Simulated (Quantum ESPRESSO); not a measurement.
# SiC: infrared lines

Moissanite 3C (SiC), cubic, space group F4̄3m (No. 216), with a = 4.367 Å. The modes were computed with vdW-DF-cx in Quantum ESPRESSO (a plane-wave cutoff of 612 eV and 12 × 12 × 12 k-points), at the computed lattice constants. Each line is drawn with a width of 10 cm⁻¹, chosen for the plot; the lines are those of transverse modes, and the longitudinal ones of polar modes lie higher.

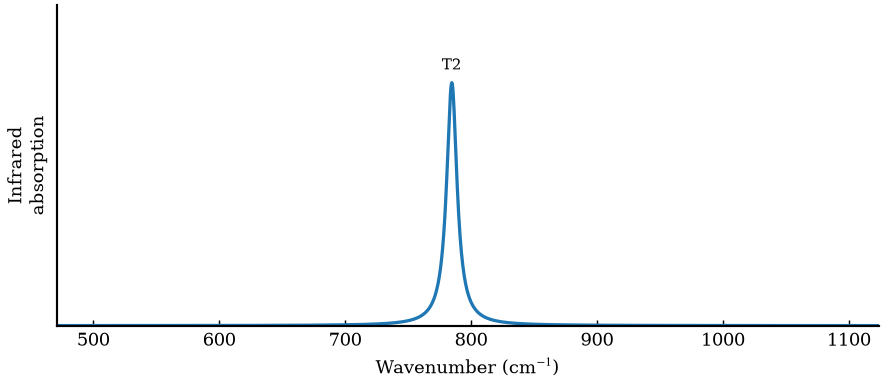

With two atoms in the primitive cell there are 3 optical modes. The two transverse ones lie at 784.7 cm⁻¹; the longitudinal one is lifted by its electric field.

Measured cost of this study's runs, whether or not they are used above (vdW-DF-cx, SiC, 2 atoms, k-mesh 12×12×12, cutoff 45 Ry), on shared hosts:

| program | run | hardware | wall time |
| --- | --- | --- | --- |
| Quantum ESPRESSO's pw.x | SCF | 4 MPI ranks of Arm Neoverse V1 | 18 s |
| Quantum ESPRESSO's ph.x | phonons by linear response | 4 MPI ranks of Arm Neoverse V1 | 55 s |
| Quantum ESPRESSO's dynmat.x | zone-centre modes, IR and Raman | 1 thread of Arm Neoverse V1 | 0.45 s |

Each time is that of one step. Some steps read the files of earlier runs, which need not all be listed here.

[This study's Quantum ESPRESSO runs used version 7.5.]
